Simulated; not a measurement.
# Geometry relaxation of GaSb (part 1 of 2)

The run: geometry relaxation of GaSb (F-43m, 2 atoms in the cell). Method and program: DFT PBE, scalar-relativistic, plane waves, PAW, PAW set soft_1, no spin polarisation.

The structure derives from an entry of the Crystallography Open Database.

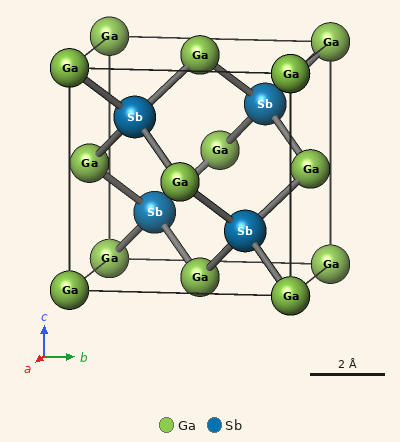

Fig. 1: The starting structure (ball-and-stick view of the cell 4 times as large as that of the calculation, set on its symmetry axes, seen slightly off an axis). Near neighbours in the crystal (not all of them lie inside the picture): Ga has 4 Sb at 2.65 Å; Sb has 4 Ga at 2.65 Å.

## Input
```yaml
crystal:
  lattice:
    - [0.0, 3.059, 3.059]
    - [3.059, 0.0, 3.059]
    - [3.059, 3.059, 0.0]
  atoms:
    - { symbol: Ga, position: [0.0, 0.0, 0.0] }
    - { symbol: Sb, position: [0.75, 0.75, 0.75] }
basis:
  ecutwfc: 420
kpoints:
  mp_grid: { grid: [12, 12, 12] }
hamiltonian:
  xc: pbe
  pseudopotentials: { kind: paw, paw: { folder: soft_1 } }
scf:
  occupations: { method: gaussian, width: 0.1 }
output:
  forces: true
  stress: true
  eigenvalues: true
relax:
  adjacent_minimum: "off"
  f_tol: 0.005
  max_steps: 80
  cell: { stress_tol: 0.05 }
```

Run as:
```bash
dft run input.yaml --threads 1 --pin off --max-ram 2048MiB --backend cpu --events-out ev --progress --plain --runs-dir out
```

## What the program printed
```
Engine: dft, x86_64-unknown-linux-gnu
Pseudopotentials: kind: paw
Pseudopotential: Ga, paw, valence charge 13, recommended cutoff 420 eV (normal), [file]
Pseudopotential: Sb, paw, valence charge 15, recommended cutoff 420 eV (normal), [file]
Functional definition: PBE
  parameter kappa = 0.804
  parameter beta = 0.06672455060314922
  exchange = pbe_x(kappa = kappa, mu = beta*pi^2/3)
  correlation = pbe_c(beta = beta)
Crystal: 2 atoms, lattice volume = 57.249 Å³
Basis set: ecut = 420 eV, 1139 PW (Γ), exchange–correlation on 60×60×60 points (8 copies of the dense FFT grid, shifted against one another)
Bands: 18, of which v1, the nominal top of the filled ones, is band 14 counted from 1 (13 counted from 0)
Symmetry: 24 space group operations
Space group: F-43m (ITA 216), of the structure as read, at distance tolerance 3.9e-5 Å
k-points: 72 of 1728 (time reversal used)
Non-local potential: Ga, projectors of the file, l = 0: 2, l = 1: 2, l = 2: 3, l = 3: 1
Non-local potential: Sb, projectors of the file, l = 0: 2, l = 1: 2, l = 2: 2, l = 3: 1
PAW form: soft (Blöchl's): semilocal exchange-correlation on the pseudo side does not see the compensation charge
PAW one-centre angular grid: Ga, 590 points (default); XC on 64 Gauss nodes
PAW one-centre angular grid: Sb, 590 points (default); XC on 64 Gauss nodes
Initial density: superposition of atomic densities (chi_scale 0.1, normalization cell, long waves kept (reshape's long-wave potential 0.00 eV rms))
Initial wavefunctions: pseudopotential atomic-orbital guess
Functional: x = pbe(κ = 0.804, μ = 0.2195149727645171), c = pbe(β = 0.06672455060314922)
SCF iter   1: F=—  HF=-10267.961703 eV  |F-HF|=—  |Δ(HF+E_count)|=         —  Δρ=3.21e-2  dr2=4.12e-1  ethr=3.10e-3  ⟨swp⟩=6.0  Hψ=6869  notcnv=0
preconditioner: auto → none  [insulator: Δε(μ)=0.370 eV  Ē_g=14.775 eV  σ=0.100 eV  W_gap=0.75  n_scr=14 (ndim 8)  ℏωp=20.8 eV  f_vac=0.007  D(μ)=0.03/eV (n_scr^D=0)  ε∞_Penn≈3.0]
SCF iter   2: F=—  HF=-10267.913569 eV  |F-HF|=—  |Δ(HF+E_count)|=   4.81e-2  Δρ=1.46e-2  dr2=7.36e-2  ethr=1.47e-3  ⟨swp⟩=2.1  Hψ=2164  notcnv=0
SCF iter   3: F=—  HF=-10267.920398 eV  |F-HF|=—  |Δ(HF+E_count)|=   6.83e-3  Δρ=5.93e-3  dr2=1.85e-2  ethr=2.63e-4  ⟨swp⟩=2.0  Hψ=2232  notcnv=0
SCF iter   4: F=—  HF=-10267.911378 eV  |F-HF|=—  |Δ(HF+E_count)|=   9.02e-3  Δρ=8.70e-4  dr2=2.02e-4  ethr=6.62e-5  ⟨swp⟩=2.0  Hψ=2228  notcnv=0
SCF iter   5: F=—  HF=-10267.911447 eV  |F-HF|=—  |Δ(HF+E_count)|=   6.93e-5  Δρ=3.50e-4  dr2=2.64e-5  ethr=7.20e-7  ⟨swp⟩=2.2  Hψ=2028  notcnv=0
SCF iter   6: F=—  HF=-10267.911461 eV  |F-HF|=—  |Δ(HF+E_count)|=   1.32e-5  Δρ=3.78e-5  dr2=5.10e-7  ethr=9.42e-8  ⟨swp⟩=2.4  Hψ=2293  notcnv=0
SCF iter   7: F=-10267.911461 eV  HF=-10267.911461 eV  |F-HF|=5.39e-8  |Δ(HF+E_count)|=   1.57e-7  Δρ=8.04e-6  dr2=3.27e-8  ethr=3.57e-10  ⟨swp⟩=7.0  Hψ=6926  notcnv=0
SCF 1 converged in 7 iterations: F = -10267.911461 eV  dr2 = 3.27e-8
  greatest PAW one-centre occupation: 0.995 electrons in one spin orbital (limit 2), on the Sb atom at site 1 (counted from 0), in its partial waves of l = 2
relax step   1: F+E_penalty+E_count = -10267.91146086 eV  Δ(F+E_penalty+E_count) = +0.000e0 eV  max|allowed force component| = 1.017e-16 eV/Å  Δτ_max = 0.0000 Å  P = +2.341 GPa  Ω = 57.249 Å³  (7 SCF iters, dr2 threshold 1.00e-7 eV, accepted)
Crystal: 2 atoms, lattice volume = 60.775 Å³
Basis set: ecut = 420 eV, 1243 PW (Γ), exchange–correlation on 60×60×60 points (8 copies of the dense FFT grid, shifted against one another)
Initial density: handed on by an earlier stage of this run
Initial wavefunctions: those handed on with the density
iter 1 solved again at ethr=1.05e-5 eV; its pass at ethr=3.10e-3 eV (dr2=2.94e-3 eV) is discarded
SCF iter   1: F=—  HF=-10267.928446 eV  |F-HF|=—  |Δ(HF+E_count)|=         —  Δρ=2.07e-3  dr2=2.94e-3  ethr=1.05e-5  ⟨swp⟩=2.0  Hψ=8683  notcnv=0
preconditioner: auto → none  [insulator: Δε(μ)=0.299 eV  Ē_g=14.294 eV  σ=0.100 eV  W_gap=0.76  n_scr=14 (ndim 8)  ℏωp=20.2 eV  f_vac=0.114  D(μ)=0.03/eV (n_scr^D=0)  ε∞_Penn≈3.0]
SCF iter   2: F=—  HF=-10267.928601 eV  |F-HF|=—  |Δ(HF+E_count)|=   1.54e-4  Δρ=9.32e-4  dr2=5.00e-4  ethr=1.05e-5  ⟨swp⟩=2.2  Hψ=1705  notcnv=0
SCF iter   3: F=—  HF=-10267.928846 eV  |F-HF|=—  |Δ(HF+E_count)|=   2.45e-4  Δρ=3.90e-4  dr2=9.44e-5  ethr=1.79e-6  ⟨swp⟩=2.0  Hψ=1945  notcnv=0
SCF iter   4: F=—  HF=-10267.928813 eV  |F-HF|=—  |Δ(HF+E_count)|=   3.26e-5  Δρ=8.50e-5  dr2=3.27e-6  ethr=3.37e-7  ⟨swp⟩=2.0  Hψ=1945  notcnv=0
SCF iter   5: F=—  HF=-10267.928817 eV  |F-HF|=—  |Δ(HF+E_count)|=   3.21e-6  Δρ=2.42e-5  dr2=2.57e-7  ethr=1.17e-8  ⟨swp⟩=2.7  Hψ=2226  notcnv=0
SCF iter   6: F=-10267.928817 eV  HF=-10267.928817 eV  |F-HF|=1.99e-8  |Δ(HF+E_count)|=   2.32e-7  Δρ=4.90e-6  dr2=1.71e-8  ethr=7.14e-10  ⟨swp⟩=6.8  Hψ=6760  notcnv=0
SCF 2 converged in 6 iterations: F = -10267.928817 eV  dr2 = 1.71e-8
relax step   2: F+E_penalty+E_count = -10267.92881687 eV  Δ(F+E_penalty+E_count) = -1.736e-2 eV  max|allowed force component| = 2.530e-17 eV/Å  Δτ_max = 0.0000 Å  P = -0.559 GPa  Ω = 60.775 Å³  energy of the carried Pulay correction = -4.891e-4 eV  (6 SCF iters, dr2 threshold 2.00e-7 eV, accepted)
Crystal: 2 atoms, lattice volume = 60.062 Å³
Basis set: ecut = 420 eV, 1211 PW (Γ), exchange–correlation on 60×60×60 points (8 copies of the dense FFT grid, shifted against one another)
iter 1 solved again at ethr=4.97e-7 eV; its pass at ethr=3.10e-3 eV (dr2=1.39e-4 eV) is discarded
SCF iter   1: F=—  HF=-10267.930272 eV  |F-HF|=—  |Δ(HF+E_count)|=         —  Δρ=4.08e-4  dr2=1.08e-4  ethr=4.97e-7  ⟨swp⟩=3.4  Hψ=8527  notcnv=0
preconditioner: auto → none  [insulator: Δε(μ)=0.313 eV  Ē_g=14.377 eV  σ=0.100 eV  W_gap=0.76  n_scr=14 (ndim 8)  ℏωp=20.3 eV  f_vac=0.092  D(μ)=0.03/eV (n_scr^D=0)  ε∞_Penn≈3.0]
SCF iter   2: F=—  HF=-10267.930272 eV  |F-HF|=—  |Δ(HF+E_count)|=   5.85e-7  Δρ=1.80e-4  dr2=1.77e-5  ethr=3.86e-7  ⟨swp⟩=2.2  Hψ=1927  notcnv=0
SCF iter   3: F=—  HF=-10267.930280 eV  |F-HF|=—  |Δ(HF+E_count)|=   7.51e-6  Δρ=8.59e-5  dr2=4.32e-6  ethr=6.33e-8  ⟨swp⟩=2.0  Hψ=1945  notcnv=0
SCF iter   4: F=-10267.930278 eV  HF=-10267.930278 eV  |F-HF|=8.73e-8  |Δ(HF+E_count)|=   1.78e-6  Δρ=1.56e-5  dr2=9.27e-8  ethr=7.14e-10  ⟨swp⟩=5.0  Hψ=7686  notcnv=0
SCF 3 converged in 4 iterations: F = -10267.930278 eV  dr2 = 9.27e-8
relax step   3: F+E_penalty+E_count = -10267.93027816 eV  Δ(F+E_penalty+E_count) = -1.461e-3 eV  max|allowed force component| = 2.566e-17 eV/Å  Δτ_max = 0.0000 Å  P = -0.048 GPa  Ω = 60.062 Å³  energy of the carried Pulay correction = -3.926e-4 eV  (4 SCF iters, dr2 threshold 2.00e-7 eV, accepted)
Initial wavefunctions: pseudopotential atomic-orbital guess (no wavefunctions were taken with the density)
iter 1 solved again at ethr=4.55e-7 eV; its pass at ethr=3.10e-3 eV (dr2=1.27e-4 eV) is discarded
SCF iter   1: F=—  HF=-10267.927269 eV  |F-HF|=—  |Δ(HF+E_count)|=         —  Δρ=4.33e-4  dr2=3.71e-6  ethr=4.55e-7  ⟨swp⟩=3.0  Hψ=10374  notcnv=0
preconditioner: auto → none  [insulator: Δε(μ)=0.315 eV  Ē_g=14.372 eV  σ=0.100 eV  W_gap=0.76  n_scr=14 (ndim 8)  ℏωp=20.3 eV  f_vac=0.094  D(μ)=0.03/eV (n_scr^D=0)  ε∞_Penn≈3.0]
SCF iter   2: F=—  HF=-10267.929827 eV  |F-HF|=—  |Δ(HF+E_count)|=   2.56e-3  Δρ=2.19e-4  dr2=1.01e-6  ethr=1.33e-8  ⟨swp⟩=2.1  Hψ=1950  notcnv=0
SCF iter   3: F=—  HF=-10267.930608 eV  |F-HF|=—  |Δ(HF+E_count)|=   7.81e-4  Δρ=5.30e-5  dr2=1.33e-7  ethr=3.61e-9  ⟨swp⟩=2.7  Hψ=2304  notcnv=0
SCF iter   4: F=—  HF=-10267.930655 eV  |F-HF|=—  |Δ(HF+E_count)|=   4.74e-5  Δρ=1.07e-5  dr2=2.82e-8  ethr=4.75e-10  ⟨swp⟩=2.0  Hψ=1946  notcnv=0
SCF iter   5: F=—  HF=-10267.930656 eV  |F-HF|=—  |Δ(HF+E_count)|=   1.07e-6  Δρ=2.17e-6  dr2=1.24e-9  ethr=1.01e-10  ⟨swp⟩=2.0  Hψ=1931  notcnv=0
SCF iter   6: F=—  HF=-10267.930656 eV  |F-HF|=—  |Δ(HF+E_count)|=   5.72e-8  Δρ=3.51e-7  dr2=5.94e-11  ethr=4.43e-12  ⟨swp⟩=3.0  Hψ=2326  notcnv=0
SCF iter   7: F=-10267.930656 eV  HF=-10267.930656 eV  |F-HF|=2.18e-11  |Δ(HF+E_count)|=  2.51e-10  Δρ=6.14e-8  dr2=3.20e-12  ethr=1.00e-12  ⟨swp⟩=6.4  Hψ=6241  notcnv=0
SCF 4 converged in 7 iterations: F = -10267.930656 eV  dr2 = 3.20e-12
relax step   4: F+E_penalty+E_count = -10267.93065638 eV  Δ(F+E_penalty+E_count) = -3.782e-4 eV  max|allowed force component| = 2.804e-17 eV/Å  Δτ_max = 0.0000 Å  P = -0.051 GPa  Ω = 60.062 Å³  stress off target by 5.13e-2 GPa  SCF on the basis re-selected at this cell (its energy is not comparable with the rows above)  (7 SCF iters)
basis re-selected at this cell: Δ(F+E_penalty+E_count) = -3.782e-4 eV, ΔP = -0.003 GPa vs the last step (what re-selecting the basis moved, of the pressure what is left beyond the Pulay correction that the steps carried, after the strain that the cell walked since its last selection, with what the two solves' SCF thresholds leave and, on support functions, any second-order correction that the steps lacked; it is no measure of the basis error at this ecutwfc). This SCF's stress stands 5.13e-2 GPa from its target on what of the cell is left free (relax.cell.stress_tol is 5.00e-2 GPa) and its largest allowed force component is 2.80e-17 eV/Å (relax.f_tol is 5.00e-3 eV/Å): not within both, so this SCF does not close the relaxation
Crystal: 2 atoms, lattice volume = 59.996 Å³
iter 1 solved again at ethr=5.10e-9 eV; its pass at ethr=3.10e-3 eV (dr2=1.43e-6 eV) is discarded
SCF iter   1: F=—  HF=-10267.930677 eV  |F-HF|=—  |Δ(HF+E_count)|=         —  Δρ=3.85e-5  dr2=9.78e-7  ethr=5.10e-9  ⟨swp⟩=3.3  Hψ=8189  notcnv=0
preconditioner: auto → none  [insulator: Δε(μ)=0.316 eV  Ē_g=14.376 eV  σ=0.100 eV  W_gap=0.76  n_scr=14 (ndim 8)  ℏωp=20.3 eV  f_vac=0.095  D(μ)=0.03/eV (n_scr^D=0)  ε∞_Penn≈3.0]
SCF iter   2: F=—  HF=-10267.930677 eV  |F-HF|=—  |Δ(HF+E_count)|=   8.90e-7  Δρ=1.69e-5  dr2=1.60e-7  ethr=3.49e-9  ⟨swp⟩=2.5  Hψ=1922  notcnv=0
SCF iter   3: F=—  HF=-10267.930677 eV  |F-HF|=—  |Δ(HF+E_count)|=   7.21e-8  Δρ=8.30e-6  dr2=3.97e-8  ethr=5.72e-10  ⟨swp⟩=2.0  Hψ=1945  notcnv=0
SCF iter   4: F=-10267.930677 eV  HF=-10267.930677 eV  |F-HF|=9.13e-10  |Δ(HF+E_count)|=   1.61e-8  Δρ=1.52e-6  dr2=8.88e-10  ethr=2.35e-11  ⟨swp⟩=3.1  Hψ=5554  notcnv=0
SCF 5 converged in 4 iterations: F = -10267.930677 eV  dr2 = 8.88e-10
relax step   5: F+E_penalty+E_count = -10267.93067666 eV  Δ(F+E_penalty+E_count) = -2.028e-5 eV  max|allowed force component| = 4.358e-17 eV/Å  Δτ_max = 0.0000 Å  P = -0.002 GPa  Ω = 59.996 Å³  energy of the carried Pulay correction = +9.215e-6 eV  (4 SCF iters, dr2 threshold 6.59e-9 eV, accepted)
iter 1 solved again at ethr=4.04e-7 eV; its pass at ethr=3.10e-3 eV (dr2=1.13e-4 eV) is discarded
SCF iter   1: F=—  HF=-10267.930663 eV  |F-HF|=—  |Δ(HF+E_count)|=         —  Δρ=2.12e-6  dr2=1.99e-9  ethr=4.04e-7  ⟨swp⟩=3.0  Hψ=10376  notcnv=0
eigensolver tolerance schedule: the retry pair's looser diagonalisation over-reported the residual by 56769.55 of it (diagonalisation noise at an unbounded share of the residual, at the tolerance the schedule requests for it); recorded, not acted on — ethr = c·dr2/N_el stays at c = 1.0e-1
SCF iter   2: F=—  HF=-10267.930662 eV  |F-HF|=—  |Δ(HF+E_count)|=   3.17e-7  Δρ=2.47e-6  dr2=1.65e-9  ethr=7.12e-12  ⟨swp⟩=3.9  Hψ=3709  notcnv=0
SCF iter   3: F=—  HF=-10267.930662 eV  |F-HF|=—  |Δ(HF+E_count)|=  2.36e-11  Δρ=7.09e-7  dr2=2.05e-10  ethr=5.90e-12  ⟨swp⟩=2.7  Hψ=2636  notcnv=0
SCF iter   4: F=—  HF=-10267.930662 eV  |F-HF|=—  |Δ(HF+E_count)|=  1.60e-10  Δρ=3.43e-7  dr2=1.03e-10  ethr=1.00e-12  ⟨swp⟩=2.0  Hψ=1946  notcnv=0
SCF iter   5: F=-10267.930662 eV  HF=-10267.930662 eV  |F-HF|=7.28e-12  |Δ(HF+E_count)|=  2.55e-11  Δρ=1.36e-7  dr2=7.54e-12  ethr=1.00e-12  ⟨swp⟩=4.1  Hψ=6234  notcnv=0
SCF 6 converged in 5 iterations: F = -10267.930662 eV  dr2 = 7.54e-12
relax step   6: F+E_penalty+E_count = -10267.93066248 eV  Δ(F+E_penalty+E_count) = +1.418e-5 eV  max|allowed force component| = 6.433e-18 eV/Å  Δτ_max = 0.0000 Å  P = -0.002 GPa  Ω = 59.996 Å³  stress off target by 1.65e-3 GPa  SCF on the basis re-selected at this cell (its energy is not comparable with the rows above)  (5 SCF iters)
```

Cost: the PBE cell relaxation behind this (2 atoms in its input) took 39 s on one thread of Intel Xeon 6975P-C (Granite Rapids), with a peak memory of 0.46 GiB. The host was shared, and the program was a development build.
